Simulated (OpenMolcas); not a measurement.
## Single-point calculation, with input and output: CF₃ (charge +2) (part 1 of 3)

- system: CF₃, charge +2, multiplicity 2
- method: B3LYP/6-31G*, UKS (OpenMolcas 26.06)

The geometry is that of the parent species in another charge or spin state. The geometry comes from this level: PBE0-D4/def2-TZVP.

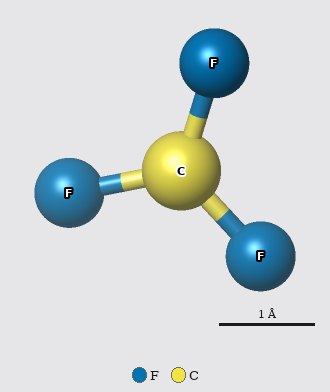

**Figure 1.** The structure (ball-and-stick view, seen at a tilt).

**Input**
```
>>> EXPORT MOLCAS_PRINT=2
&gateway
baslib = $CurrDir
coord
4
angstrom
F        0.698600      -0.114600       1.005400
C        0.000000       0.000000       0.000000
F       -0.609500      -0.973400      -0.439400
F       -0.089000       1.088000      -0.566000
basis = 6-31Gs
group = NoSym
&seward
gridinput
Grid=UltraFine
End of Grid
&scf
uhf
charge = 2
spin = 2
ksdft = B3LYP
thresholds = 1e-10 1e-07 1e-07 1e-05
prorbitals = 1 2
```

Run on 1 thread of Arm Neoverse V2, 24 GiB of memory available, shared host.

Launch command:
```bash
export MOLCAS_MEM=1860
pymolcas calc.inp > calc.log
```

**The program's output**
```
--- Start Module: gateway ---

                                              &GATEWAY

                       available to each process: 1.9 GB of memory, 1 thread

 Basis Set     1 Label: F.6-31GS
 Basis set is read from library:.
 basistype.tbl is not found

 Basis Set     2 Label: C.6-31GS
 Basis set is read from library:.
 basistype.tbl is not found

 Basis Set     3 Label: F.6-31GS
 Basis set is read from library:.
 basistype.tbl is not found

++    Symmetry information:
      ---------------------

                    Character Table for C1

                             E
                    a        1  x, y, xy, Rz, z, xz, Ry, yz, Rx, I
--

++    Basis set information:
      ----------------------

      Basis set label: F.6-31GS.........

      Electronic valence basis set:
      ------------------
      Associated Effective Charge   9.000000 au
      Associated Actual Charge      9.000000 au
      Nuclear Model: Point charge

      Shell  nPrim  nBasis  Cartesian Spherical Contaminant
         s      10       3        X
         p       4       2        X
         d       1       1                 X

      Basis set label: C.6-31GS.........

      Electronic valence basis set:
      ------------------
      Associated Effective Charge   6.000000 au
      Associated Actual Charge      6.000000 au
      Nuclear Model: Point charge

      Shell  nPrim  nBasis  Cartesian Spherical Contaminant
         s      10       3        X
         p       4       2        X
         d       1       1                 X

      Basis set label: F.6-31GS.........

      Electronic valence basis set:
      ------------------
      Associated Effective Charge   9.000000 au
      Associated Actual Charge      9.000000 au
      Nuclear Model: Point charge

      Shell  nPrim  nBasis  Cartesian Spherical Contaminant
         s      10       3        X
         p       4       2        X
         d       1       1                 X
--

++    Molecular structure info:
      -------------------------

                    ************************************************
                    **** Cartesian Coordinates / bohr, angstrom ****
                    ************************************************

     Center  Label                x              y              z                     x              y              z
        1      F1               1.320163      -0.216563       1.899931              0.698600      -0.114600       1.005400
        2      C2               0.000000       0.000000       0.000000              0.000000       0.000000       0.000000
        3      F3              -1.151788      -1.839459      -0.830346             -0.609500      -0.973400      -0.439400
        4      F4              -0.168186       2.056022      -1.069585             -0.089000       1.088000      -0.566000

                    ***************************************
                    *    InterNuclear Distances / bohr    *
                    ***************************************

               1 F1            2 C2            3 F3            4 F4
    1 F1       0.000000
    2 C2       2.323675        0.000000
    3 F3       4.024766        2.323726        0.000000
    4 F4       4.024655        2.323688        4.024858        0.000000

                    *******************************************
                    *    InterNuclear Distances / angstrom    *
                    *******************************************

               1 F1            2 C2            3 F3            4 F4
    1 F1       0.000000
    2 C2       1.229636        0.000000
    3 F3       2.129815        1.229663        0.000000
    4 F4       2.129755        1.229643        2.129863        0.000000

                    **************************************
                    *    Valence Bond Angles / degree    *
                    **************************************
                          Atom centers                 Phi
                      1 F1       2 C2       3 F3       120.00
                      1 F1       2 C2       4 F4       120.00
                      3 F3       2 C2       4 F4       120.00
--

            Nuclear Potential Energy            130.09279199 au

--- Stop Module: gateway /rc=_RC_ALL_IS_WELL_ ---

--- Start Module: seward ---

                                              &SEWARD

                       available to each process: 1.9 GB of memory, 1 thread

               SEWARD will generate:
                  Multipole Moment integrals up to order  2
                  Kinetic Energy integrals
                  Nuclear Attraction integrals (point charge)
                  One-Electron Hamiltonian integrals
                  Velocity integrals
                  Orbital angular momentum around (  0.0001   0.0000   0.0000 )
                  Velocity quadrupole around (  0.0001   0.0000   0.0000 )
                  Two-Electron Repulsion integrals

                   Integrals are discarded if absolute value <: 1.00E-14
                   Integral cutoff threshold is set to       <: 1.00E-16

            Nuclear Potential Energy            130.09279199 au

      Basis set specifications :
      Symmetry species         a
      Basis functions           56

--- Stop Module: seward /rc=_RC_ALL_IS_WELL_ ---

--- Start Module: scf ---

                                                &SCF

                       available to each process: 1.9 GB of memory, 1 thread

++    Input section:
      --------------

      Header of the integral files:

      Cartesian coordinates in angstrom:
      -----------------------------------------------------
      No.  Label        X            Y            Z
      -----------------------------------------------------
       1   F1         0.69860000  -0.11460000   1.00540000
       2   C2         0.00000000   0.00000000   0.00000000
       3   F3        -0.60950000  -0.97340000  -0.43940000
       4   F4        -0.08900000   1.08800000  -0.56600000
      -----------------------------------------------------
      Nuclear repulsion energy =  130.09279199
--

++    Orbital specifications:
      -----------------------

      Symmetry species               1
                                     a
      Frozen orbitals                0
      Start temperature = 0.500
      End temperature   = 0.010
      Temperature Factor= 0.460
      Deleted orbitals               0
      Total number of orbitals      56
      Number of basis functions     56
--

      Molecular charge                           2.000

      Numerical integration parameters
      --------------------------------
      Radial quadrature type:                         MHL
      Size of radial grid:                            99
      Lebedev angular grid:                           41
      Angular grid pruned with the crowding factor:  1.00E+10
                                 and fading factor:  1.00E+01
      Screening threshold for integral computation:   1.00E-11
      Radial quadrature accuracy:                     1.00E-25
      Maximum batch size:                             128
      AO values are stored on disk
      The same grid will be used for all iterations.

      DFT functional specifications
      -----------------------------
      Using Libxc version: 6.2.2
      Please cite the following reference:
      S. Lehtola, C. Steigemann, M. J.T. Oliveira, and M. A.L. Marques.,  SoftwareX 7, 1–5 (2018) doi:10.1016/j.softx.2017.11.002

      * B3LYP

++    Optimization specifications:
      ----------------------------

      SCF Algorithm: Conventional USCF
      D(i)-D(i-1) density differences are used
      Number of density matrices in core                 5
      Maximum number of NDDO SCF iterations            400
      Maximum number of HF SCF iterations              400
      Threshold for SCF energy change             1.00E-10
      Threshold for density matrix                1.00E-07
      Threshold for Fock matrix                   1.00E-07
      Threshold for linear dependence             1.00E-09
      Threshold at which DIIS is turned on        1.50E-01
      Maximum depth in the DIIS procedure                5
      Maximum depth in the BFGS Hessian update          30
      Threshold at which QNR/C2DIIS is turned on  7.50E-02
      Threshold for Norm(delta) (QNR/C2DIIS)      1.00E-05
      All orbitals punched on: UHFORB
--

      Input vectors read from INPORB
      Orbital file label: *Guess orbitals

++ Convergence information
                               UHF B3LYP      iterations: Energy and convergence statistics

Iter     Tot. B3LYP      One-elec.       Two-elec.     Energy      Max Dij or  Max Fij      DNorm      TNorm      AccCon     Time
         Energy          Energy          Energy        Change      Delta Norm                                                in Sec.
   1  -332.376595854  -722.179705334   259.710317495   0.00E+00    1.82E-01*   6.33E-01*    7.66E+00   1.24E+02   None         1.
   2  -334.624871684  -733.926662683   269.208999013  -2.25E+00*   5.70E-01*   2.38E-01*    4.05E+00   1.25E+02   EDIIS        1.
   3  -334.936734561  -725.652636350   260.623109803  -3.12E-01*   3.14E-01*   2.70E-01*    2.62E+00   1.24E+02   EDIIS        1.
   4  -335.869450895  -733.859226452   267.896983572  -9.33E-01*   4.44E-01*   1.65E-01*    1.88E+00   1.25E+02   EDIIS        1.
   5  -336.065040885  -728.700117780   262.542284909  -1.96E-01*   1.36E-01*   1.04E-01*    1.30E+00   1.24E+02   EDIIS        1.
   6  -336.277032189  -731.617330801   265.247506626  -2.12E-01*   2.07E-01*   5.67E-02*    7.74E-01   1.24E+02   EDIIS        1.
   7  -336.261946482  -729.941412833   263.586674366   1.51E-02*   1.01E-02*   3.62E-02*    4.91E-01   1.24E+02   EDIIS        1.
   8  -336.302244146  -730.965710720   264.570674589  -4.03E-02*   2.70E-02*   2.31E-03*    8.07E-02   1.24E+02   EDIIS        1.
   9  -336.302079202  -730.991618722   264.596747535   1.65E-04*   5.81E-03*   1.46E-03*    3.68E-02   1.24E+02   EDIIS        1.

       Fermi aufbau procedure completed!
      nOcc(alpha)=   16
      nOcc(beta) =   15

  10  -336.302281890  -730.985527979   264.590454103  -2.03E-04*   2.84E-03*   8.49E-04*    1.17E-02   1.24E+02   c2DIIS       1.
  11  -336.302284144  -730.968142131   264.573066001  -2.25E-06*   1.12E-02*   8.53E-04*    5.23E-03   1.24E+02   QNRc2DIIS    1.
  12  -336.302267302  -730.991387331   264.596328044   1.68E-05*   9.98E-03*   1.98E-03*    1.10E-02   1.24E+02   QNRc2DIIS    1.
  13  -336.302285595  -730.984114536   264.589036956  -1.83E-05*   2.50E-03*   5.55E-04*    9.44E-03   1.24E+02   QNRc2DIIS    1.
  14  -336.302287851  -730.977601301   264.582521464  -2.26E-06*   2.81E-04*   3.82E-05*    2.51E-03   1.24E+02   QNRc2DIIS    1.
  15  -336.302287859  -730.977460726   264.582380881  -8.57E-09*   1.72E-05*   4.05E-06*    2.95E-04   1.24E+02   QNRc2DIIS    1.
  16  -336.302287859  -730.977517521   264.582437676  -9.46E-11    1.55E-05*   2.36E-06*    1.84E-05   1.24E+02   QNRc2DIIS    1.
  17  -336.302287859  -730.977614664   264.582534819  -3.52E-11    7.81E-06    1.37E-06*    2.04E-05   1.24E+02   QNRc2DIIS    1.
  18  -336.302287859  -730.977562233   264.582482388  -1.71E-11    4.36E-06    3.74E-07*    9.52E-06   1.24E+02   QNRc2DIIS    1.
  19  -336.302287859  -730.977575895   264.582496050  -7.96E-13    6.15E-07    8.80E-08     4.80E-06   1.24E+02   QNRc2DIIS    1.

       Convergence after  19 Iterations
--

 *****************************************************************************************************************************
 *                                             SCF/KS-DFT Program, Final results                                             *
 *                                                       Final Results                                                       *
 *****************************************************************************************************************************

::    Total KS-DFT energy                            -336.3022878594
      One-electron energy                            -730.9775758953
      Two-electron energy                             264.5824960502
      Nuclear repulsion energy                        130.0927919857
      Kinetic energy (interpolated)                   334.7367504729
      Virial theorem                                    1.0046769211
      Total spin, S(S+1)                                0.7547439081
      Total spin, S                                     0.5023691476
      Max non-diagonal density matrix element           0.0000004060
      Max non-diagonal Fock matrix element              0.0000000734

      All orbitals with orbital energies smaller than  E(LUMO)+0.5 are printed

++    Molecular orbitals:
      -------------------

      Title: UKS-DFT orbitals (alpha)

      Molecular orbitals for symmetry species 1: a

      Basis set list:
        1 F1     1s                 13 F1     3d1+               25 C2     3d1-               37 F3     2pz                49 F4     2py
        2 F1     1s                 14 F1     3d2+               26 C2     3d0                38 F3     3d2-               50 F4     2pz
        3 F1     1s                 15 C2     1s                 27 C2     3d1+               39 F3     3d1-               51 F4     2pz
        4 F1     2px                16 C2     1s                 28 C2     3d2+               40 F3     3d0                52 F4     3d2-
        5 F1     2px                17 C2     1s                 29 F3     1s                 41 F3     3d1+               53 F4     3d1-
        6 F1     2py                18 C2     2px                30 F3     1s                 42 F3     3d2+               54 F4     3d0
        7 F1     2py                19 C2     2px                31 F3     1s                 43 F4     1s                 55 F4     3d1+
        8 F1     2pz                20 C2     2py                32 F3     2px                44 F4     1s                 56 F4     3d2+
        9 F1     2pz                21 C2     2py                33 F3     2px                45 F4     1s
       10 F1     3d2-               22 C2     2pz                34 F3     2py                46 F4     2px
       11 F1     3d1-               23 C2     2pz                35 F3     2py                47 F4     2px
       12 F1     3d0                24 C2     3d2-               36 F3     2pz                48 F4     2py

  Index Energy  Occupation Coefficients ...

    1  -25.5618    1.0000          1 F1     1s     (-0.844),    43 F4     1s     ( 0.435),

    2  -25.5618    1.0000         29 F3     1s     ( 0.725),    43 F4     1s     (-0.675),

    3  -25.5618    1.0000          1 F1     1s     (-0.519),    29 F3     1s     (-0.612),    43 F4     1s     (-0.588),

    4  -11.2441    1.0000         15 C2     1s     ( 0.995),

    5   -2.1416    1.0000          2 F1     1s     ( 0.263),     3 F1     1s     ( 0.251),    16 C2     1s     ( 0.236),    30 F3     1s     ( 0.263),
                                  31 F3     1s     ( 0.251),    44 F4     1s     ( 0.263),    45 F4     1s     ( 0.251),

    6   -2.0552    1.0000          2 F1     1s     (-0.395),     3 F1     1s     (-0.359),    44 F4     1s     ( 0.315),    45 F4     1s     ( 0.287),

    7   -2.0552    1.0000         30 F3     1s     (-0.410),    31 F3     1s     (-0.373),    44 F4     1s     ( 0.274),    45 F4     1s     ( 0.249),

    8   -1.4302    1.0000          3 F1     1s     ( 0.217),     8 F1     2pz    ( 0.234),    16 C2     1s     (-0.362),    31 F3     1s     ( 0.217),
                                  34 F3     2py    (-0.226),    45 F4     1s     ( 0.217),    48 F4     2py    ( 0.253),

    9   -1.3745    1.0000          6 F1     2py    (-0.256),    20 C2     2py    (-0.327),    30 F3     1s     (-0.165),    31 F3     1s     (-0.234),
                                  32 F3     2px    ( 0.208),    34 F3     2py    ( 0.273),    36 F3     2pz    ( 0.173),    50 F4     2pz    (-0.254),

   10   -1.3745    1.0000          3 F1     1s     (-0.225),     4 F1     2px    (-0.230),     8 F1     2pz    (-0.295),    18 C2     2px    ( 0.169),
                                  22 C2     2pz    ( 0.293),    34 F3     2py    (-0.206),    36 F3     2pz    ( 0.167),    45 F4     1s     ( 0.180),
                                  48 F4     2py    ( 0.330),

   11   -1.3243    1.0000          4 F1     2px    (-0.259),     8 F1     2pz    ( 0.189),    18 C2     2px    (-0.286),    22 C2     2pz    ( 0.209),
                                  32 F3     2px    (-0.259),    36 F3     2pz    ( 0.189),    46 F4     2px    (-0.259),    50 F4     2pz    ( 0.189),

   12   -1.2435    1.0000          6 F1     2py    ( 0.465),     7 F1     2py    ( 0.256),    34 F3     2py    ( 0.320),    48 F4     2py    ( 0.337),

   13   -1.2434    1.0000          8 F1     2pz    (-0.253),    32 F3     2px    (-0.222),    36 F3     2pz    (-0.382),    37 F3     2pz    (-0.207),
                                  46 F4     2px    (-0.243),    50 F4     2pz    (-0.346),

   14   -1.2037    1.0000          6 F1     2py    (-0.421),     7 F1     2py    (-0.233),    34 F3     2py    ( 0.246),    36 F3     2pz    (-0.321),
                                  46 F4     2px    ( 0.267),    50 F4     2pz    ( 0.295),

   15   -1.2031    1.0000          4 F1     2px    ( 0.454),     5 F1     2px    ( 0.263),     8 F1     2pz    (-0.331),    46 F4     2px    (-0.294),

   16   -1.2031    1.0000         32 F3     2px    ( 0.431),    33 F3     2px    ( 0.250),    36 F3     2pz    (-0.314),    46 F4     2px    (-0.354),
                                  50 F4     2pz    ( 0.258),

   17   -0.7546    0.0000         18 C2     2px    ( 0.598),    22 C2     2pz    (-0.436),

   18   -0.5737    0.0000         17 C2     1s     (-1.515),

   19   -0.3848    0.0000          3 F1     1s     (-0.650),    18 C2     2px    ( 0.412),    19 C2     2px    ( 0.460),    22 C2     2pz    ( 0.662),
                                  23 C2     2pz    ( 0.740),    45 F4     1s     ( 0.444),

   20   -0.3848    0.0000         20 C2     2py    ( 0.756),    21 C2     2py    ( 0.845),    31 F3     1s     ( 0.631),    45 F4     1s     (-0.494),

--

      All orbitals with orbital energies smaller than  E(LUMO)+0.5 are printed

++    Molecular orbitals:
      -------------------

      Title: UKS-DFT orbitals (beta)

      Molecular orbitals for symmetry species 1: a
```
